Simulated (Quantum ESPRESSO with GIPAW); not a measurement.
**Solid-state NMR of CaO by GIPAW**

Wanted: NMR shieldings for each site of CaO.

Calculated with Quantum ESPRESSO with GIPAW 8.0dev (patched build); DFT, PBEsol, plane-wave PAW (pslibrary 1.0.0 recipes), scalar-relativistic, GIPAW; a patched development version of the program.

## 1. Set-up

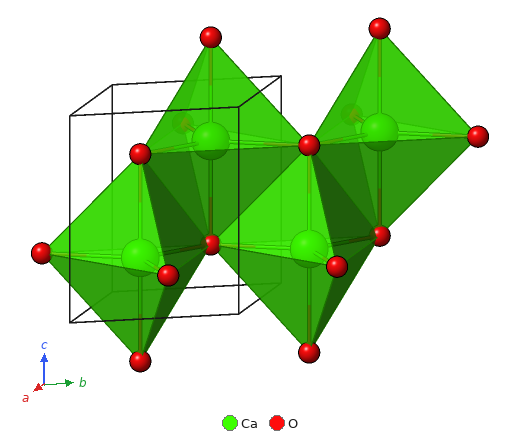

Start, viewed slightly off an axis; calcium green, oxygen red. 1×2×1 cells are drawn. Some periodic images of atoms are drawn too.

The cell is a computed entry of the Materials Project; it need not be the form that is stable at ambient conditions.

## 2. The SCF step

GIPAW is a response on top of the ground state, so the wavefunctions come first. Their errors pass straight into the induced current, hence the tight threshold. No empty states are asked for: the response is solved without them. The mesh has a spacing of 0.27 Å⁻¹ at most. The PAW files were made with ld1.x from the pslibrary 1.0.0 recipes, with GIPAW reconstruction switched on.

Input file scf.in:

```
&control
  calculation = 'scf'
  prefix = 'x'
  outdir = './tmp/'
  pseudo_dir = './'
/
&system
  ibrav = 0
  nat = 4
  ntyp = 2
  ecutwfc = 55
  ecutrho = 330
  nbnd = 16
/
&electrons
  conv_thr = 1.0d-10
  mixing_beta = 0.7
  electron_maxstep = 100
/
ATOMIC_SPECIES
  Ca 40.078 Ca.pbesol-spn-kjpaw_psl.1.0.0-gipaw.UPF
  O 15.999 O.pbesol-n-kjpaw_psl.1.0.0-gipaw.UPF
CELL_PARAMETERS angstrom
  3.99197582 0.00000000 0.00000000
  -1.99598791 3.45715248 0.00000000
  0.00000000 0.00000000 4.78484001
ATOMIC_POSITIONS crystal
  Ca 0.66666667 0.33333333 0.25000000
  Ca 0.33333333 0.66666667 0.75000000
  O 0.66666667 0.33333333 0.75000000
  O 0.33333333 0.66666667 0.25000000
K_POINTS automatic
  7 7 5 0 0 0
```

Command:

```bash
$ mpirun -np 4 pw.x -nk 4 -in scf.in > scf.out
```

Output:

```text
using ibrav=0 with symmetry is DISCOURAGED, use correct ibrav instead

     bravais-lattice index     =            0
     lattice parameter (alat)  =       7.5437  a.u.
     unit-cell volume          =     445.6259 (a.u.)^3
     number of atoms/cell      =            4
     number of atomic types    =            2
     number of electrons       =        32.00
     number of Kohn-Sham states=           16
     kinetic-energy cutoff     =      55.0000  Ry
     charge density cutoff     =     330.0000  Ry
     scf convergence threshold =      1.0E-10
     mixing beta               =       0.7000
     number of iterations used =            8  plain     mixing
     Exchange-correlation= SLA-PW-PSX-PSC
                           (   1   4  10   8   0   0   0)
[...]
Ca               10.00    40.07800     Ca( 1.00)
     O                 6.00    15.99900     O ( 1.00)

     24 Sym. Ops., with inversion, found (12 have fractional translation)
[...]
number of k points=    24
[...]
Dense  grid:    45065 G-vectors     FFT dimensions: (  45,  45,  54)

     Smooth grid:    24625 G-vectors     FFT dimensions: (  36,  36,  48)

     Check: negative core charge=   -0.000004

     Initial potential from superposition of free atoms

     starting charge      31.9908, renormalised to      32.0000
     Starting wfcs are   24 randomized atomic wfcs

     Self-consistent Calculation

     iteration #  1     ecut=    55.00 Ry     beta= 0.70
     Davidson diagonalization with overlap
     ethr =  1.00E-02,  avg # of iterations =  1.0

     total energy              =    -345.15684441 Ry
     estimated scf accuracy    <       1.85326376 Ry

     iteration #  2     ecut=    55.00 Ry     beta= 0.70
     Davidson diagonalization with overlap
     ethr =  5.79E-03,  avg # of iterations =  7.2

     total energy              =    -345.82485703 Ry
     estimated scf accuracy    <       4.73656467 Ry

     iteration #  3     ecut=    55.00 Ry     beta= 0.70
     Davidson diagonalization with overlap
     ethr =  5.79E-03,  avg # of iterations =  3.5

     total energy              =    -345.28140637 Ry
     estimated scf accuracy    <       1.21997698 Ry

[...]
total energy              =    -346.46868145 Ry
[...]
iteration # 37     ecut=    55.00 Ry     beta= 0.70
     Davidson diagonalization with overlap
     ethr =  1.09E-11,  avg # of iterations =  4.9

     total energy              =    -346.46868145 Ry
     estimated scf accuracy    <          7.8E-10 Ry

     iteration # 38     ecut=    55.00 Ry     beta= 0.70
     Davidson diagonalization with overlap
     ethr =  2.45E-12,  avg # of iterations =  6.8

     End of self-consistent calculation
     [one-electron energies left out]

!    total energy              =    -346.46868145 Ry
     total all-electron energy =     -3018.806623 Ry
     estimated scf accuracy    <          4.3E-11 Ry

     The total energy is the sum of the following terms:
     one-electron contribution =     -76.63994075 Ry
     hartree contribution      =      53.66636212 Ry
     xc contribution           =     -39.02367365 Ry
     ewald contribution        =    -149.35274979 Ry
     one-center paw contrib.   =    -135.11867938 Ry

     convergence has been achieved in  38 iterations
[...]
JOB DONE.
```

Run time: 37 s. Hardware: 4 MPI ranks of Arm Neoverse V1, shared host; peak memory 0.58 GiB.

It converged in 38 cycles to an estimated accuracy of 4e-11 Ry, on 24 irreducible k-points.

## 3. Shieldings

The job finds the current that a weak uniform field induces (applied as a long wave, q_gipaw) and the field that this current makes at each nucleus. On atoms with p or d valence electrons much of the paramagnetic part arises close to the nucleus, where the PAW partial waves rebuild the true states. pawproj makes the reconstruction use the PAW data sets' own projectors.

Input file nmr.in:

```
&inputgipaw
  job = 'nmr'
  prefix = 'x'
  tmp_dir = './tmp/'
  restart_mode = 'from_scratch'
  verbosity = 'low'
  q_gipaw = 0.01
  spline_ps = .true.
  conv_threshold = 1.0d-11
  use_nmr_macroscopic_shape = .false.
  pawproj(1) = .true.
  pawproj(2) = .true.
/
```

Command:

```bash
$ mpirun -np 4 gipaw.x -in nmr.in > nmr.out
```

Output:

```text
[banner, memory and clock lines left out]
[a note of our patched build left out]

     Parallelizing q-star over 1 images

     IMPORTANT: XC functional enforced from input :
     Exchange-correlation= PBESOL
                           (   1   4  10   8   0   0   0)
     Any further DFT definition will be discarded
     Please, verify this is what you really want

     Check: negative core charge=   -0.000004
[...]
projs nearly linearly dependent: l=0  n1,n2= 1, 2  s=  0.99168239
[...]
WARNING: some symmetry operations do not permute x, y and z, so the susceptibility and the shape term are
     wrong: all shieldings move alike (in wurtzite BN nosym gave 13 and 6 ppm more at 3 and 6 points an axis).
     Run pw.x with nosym, and raise the mesh until the susceptibility stays

     alpha_pv=     74.8554 eV

     spline_ps is .false., expect some extrapolation errors

     q-space interpolation up to    66.00 Rydberg

     GIPAW job: nmr
     NMR macroscopic correction: no
[...]
Computing the magnetic susceptibility     isolve=0    ethr=  0.1000E-10
     Starting from scratch
     k-point #    1 of    24      pool #  1    cpu time:       0.8
[...]
End of magnetic susceptibility calculation

     f-sum rule (1st term):
           -31.9584          0.0000          0.0000
             0.0000        -31.9584          0.0000
             0.0000         -0.0000        -31.9573

     f-sum rule (2nd term):
            -0.8931         -0.0000          0.0000
            -0.0000         -0.8931         -0.0000
             0.0000         -0.0000         -0.8978

     f-sum rule (should be   -32.8518):
           -32.8516          0.0000          0.0000
             0.0000        -32.8516          0.0000
             0.0000         -0.0000        -32.8551

[... susceptibilities left out ...]
     Contributions to the NMR chemical shifts: -------------------------------

     Macroscopic shape contribution in ppm:                    0.00
             0.0000          0.0000          0.0000
             0.0000          0.0000          0.0000
             0.0000          0.0000          0.0000

     Core contribution in ppm:

     Atom  1  Ca  pos: (  0.500000  0.288675  0.299654)  core sigma:        1264.01
     Atom  2  Ca  pos: ( -0.000000  0.577350  0.898961)  core sigma:        1264.01
     Atom  3  O   pos: (  0.500000  0.288675  0.898961)  core sigma:         270.50
     Atom  4  O   pos: ( -0.000000  0.577350  0.299654)  core sigma:         270.50

     Bare contribution in ppm:

     Atom  1  Ca  pos: (  0.500000  0.288675  0.299654)  bare sigma:          69.87
[...]
Atom  2  Ca  pos: ( -0.000000  0.577350  0.898961)  bare sigma:          69.87
[...]
Atom  3  O   pos: (  0.500000  0.288675  0.898961)  bare sigma:         -59.50
[...]
Atom  4  O   pos: ( -0.000000  0.577350  0.299654)  bare sigma:         -59.50
[...]
Diamagnetic contribution in ppm:

     Atom  1  Ca  pos: (  0.500000  0.288675  0.299654)  dia sigma:          -3.38
[...]
Atom  2  Ca  pos: ( -0.000000  0.577350  0.898961)  dia sigma:          -3.38
[...]
Atom  3  O   pos: (  0.500000  0.288675  0.898961)  dia sigma:          17.28
[...]
Atom  4  O   pos: ( -0.000000  0.577350  0.299654)  dia sigma:          17.28
[...]
Paramagnetic contribution in ppm:

     Atom  1  Ca  pos: (  0.500000  0.288675  0.299654)  para sigma:        -653.27
[...]
Atom  2  Ca  pos: ( -0.000000  0.577350  0.898961)  para sigma:        -653.27
[...]
Atom  3  O   pos: (  0.500000  0.288675  0.898961)  para sigma:        -186.18
[...]
Atom  4  O   pos: ( -0.000000  0.577350  0.299654)  para sigma:        -186.18
[...]
Paramagnetic US occ-occ contribution in ppm:

     Atom  1  Ca  pos: (  0.500000  0.288675  0.299654)  para_oo sigma:          -2.73
[...]
Atom  2  Ca  pos: ( -0.000000  0.577350  0.898961)  para_oo sigma:          -2.73
[...]
Atom  3  O   pos: (  0.500000  0.288675  0.898961)  para_oo sigma:           1.95
[...]
Atom  4  O   pos: ( -0.000000  0.577350  0.299654)  para_oo sigma:           1.95
[...]
Paramagnetic US L_R Q_R contribution in ppm:

     Atom  1  Ca  pos: (  0.500000  0.288675  0.299654)  para_lq sigma:         258.03
[...]
Atom  2  Ca  pos: ( -0.000000  0.577350  0.898961)  para_lq sigma:         258.03
[...]
Atom  3  O   pos: (  0.500000  0.288675  0.898961)  para_lq sigma:        -232.57
[...]
Atom  4  O   pos: ( -0.000000  0.577350  0.299654)  para_lq sigma:        -232.57
[...]
Total NMR chemical shifts in ppm: ---------------------------------------
     (adopting the Simpson convention for anisotropy and asymmetry)-----------

     Atom  1  Ca  pos: (  0.500000  0.288675  0.299654)  Total sigma:         932.53
           959.6646         -0.0000          0.0000
            -0.0000        959.6646          0.0000
             0.0000          0.0000        878.2594

     Ca      1    anisotropy:    -81.41    eta:    0.0000
[...]
Atom  2  Ca  pos: ( -0.000000  0.577350  0.898961)  Total sigma:         932.53
[... its tensor is left out ...]
     Atom  3  O   pos: (  0.500000  0.288675  0.898961)  Total sigma:        -188.52
          -157.5914         -0.0000         -0.0000
            -0.0000       -157.5914          0.0000
            -0.0000          0.0000       -250.3861

     O       3    anisotropy:    -92.79    eta:    0.0000
[...]
Atom  4  O   pos: ( -0.000000  0.577350  0.299654)  Total sigma:        -188.52
[... its tensor is left out ...]
```

Wall time 3.5 min (4 MPI ranks); peak memory 0.32 GiB; 14 min of CPU time.

The f-sum rule is met to 0.0033 of 32.9 (0.01 %). Converged shieldings require that this miss be small, but a small miss does not prove them. gipaw.x warns that with these symmetry operations the susceptibility and the shape term are unreliable; the other terms are not touched.

From the symmetric part of each tensor, with principal values σ11 ≤ σ22 ≤ σ33: σ_iso is their mean, the span is σ33 − σ11 and the skew 3(σ_iso − σ22)/span. (gipaw.x prints an anisotropy in another convention.)

| site | atom no. | atoms in cell | σ_iso (ppm) | span (ppm) | skew |
| --- | --- | --- | --- | --- | --- |
| Ca | 1 | 2 | 933 | 81 | -1.00 |
| O | 3 | 2 | -188.5 | 92.8 | -1.00 |

The macroscopic shape term is switched off. For a spherical sample the valence susceptibility of this run would add about 5 ppm to every site, a rough estimate, since the susceptibility converges slowly and lacks part of the PAW terms, above all in hexagonal and trigonal cells. Differences within the crystal don't depend on it, but shieldings of different compounds can't be compared to better than a few ppm without it.

An axis of order three or more runs through Ca and O, so two principal values coincide and the skew is ±1. In this run the largest span is that of O (site symmetry -6m2), with principal values -250.4, -157.6 and -157.6 ppm.

How the isotropic values are made up (ppm). The core part is that of the free atom's core; bare is the current of the smooth valence states; the last two are what the PAW spheres add to the diamagnetic and the paramagnetic current:

| site | core | bare | reconstruction, dia | reconstruction, para |
| --- | --- | --- | --- | --- |
| Ca | 1264.0 | 69.9 | -3.4 | -398.0 |
| O | 270.5 | -59.5 | 17.3 | -416.8 |

17O and 43Ca also have a quadrupolar coupling here. It is not given: on PAW files the efg job of this gipaw.x leaves out the augmentation charge of neighbouring atoms and can miss by tens of per cent.

## 4. NMR parameters by site

Covalently bonded atoms count as neighbours within 1.18 times the sum of their radii. Otherwise a cation's neighbours lie within 1.2 times its shortest bond (1.3 for large cations, each anion's radius taken off where they differ), and an anion's are the cations that count it.

| site | atom no. | atoms in cell | surroundings | bonds (Å) | σ_iso (ppm) |
| --- | --- | --- | --- | --- | --- |
| Ca | 1 | 2 | CaO5 | 2.30 to 2.39 | 933 |
| O | 3 | 2 | bound to Ca5 | 2.30 to 2.39 | -188.5 |

## 5. Results

| Item | Value |
| --- | --- |
| 17O shielding without shape term | -188.5 ppm |
| 43Ca shielding without shape term | 933 ppm |

17O has one site (bound to Ca5), with isotropic shielding -188.5 ppm (shape term left out). A shift needs a reference, δ = σ_ref − σ, fixed on measured compounds; for 17O of this kind at this level too few were at hand, or they scattered too widely about a line, so none is given. No sound run at another cutoff or mesh is at hand, so convergence rests on the f-sum rule and on experience with these files. Semilocal functionals place the empty 3d states of Ca too low, which is known to deshield neighbouring O too much. This build of gipaw.x prints that it is not audited and that its numbers are no references by themselves. It also reports spline_ps as false although the input sets it; why was not traced. pw.x warned of eigenvalues not converged in some cycles of 4 ground-state runs, which then met the threshold.

[Banner, clock, file and message-heading lines were taken out of the pw.x and gipaw.x logs.]

[Logs are printed without paths, hosts, clocks, repeated set-up lines and the standing remarks that a program may print on its own settings, such as how far it seeks lower states.]

[Hosts, paths, dates, database ids (printed as entryN), source tags and the programs' standing remarks are cut or masked in the printed files.]

[Where no reference line passes its bar on scatter, no shift is given, so a measured shift of this compound may stand uncompared.]
